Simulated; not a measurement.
# Atoms in Bi₂SO₂

Bi₂SO₂ (space group I4/mmm, No. 139); a = 3.785 Å and c = 11.745 Å. This is the relaxed structure, by PBEsol with D3(BJ) dispersion.

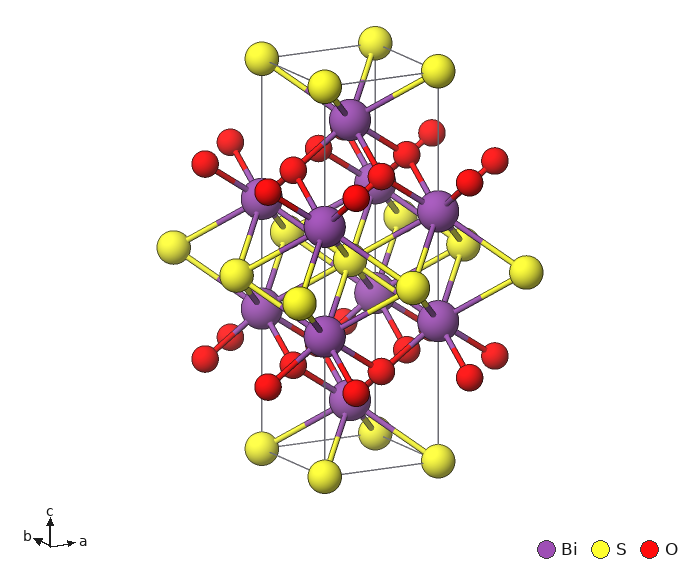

The frame is the conventional cell. Atoms beyond the cell are drawn where they complete the neighbours of those inside.

Around each Bi lie four O and four S, at the corners of a distorted square antiprism, four at 2.29 Å and four at 3.15 Å. Each S is bound to eight Bi. Each O is bound to four Bi. The bonds link all atoms into one three-dimensional net.

With 2 formula units in a cell of 168.3 Å³ the density is 9.51 g/cm³. The run says nothing on whether this crystal structure is the stable one.

The run (cell relaxation, PBEsol+D3(BJ), Bi2SO2, 10 atoms, k-mesh 6×2×6, cutoff 420 eV) took 83 s on 4 threads of Arm Neoverse V2, shared host.
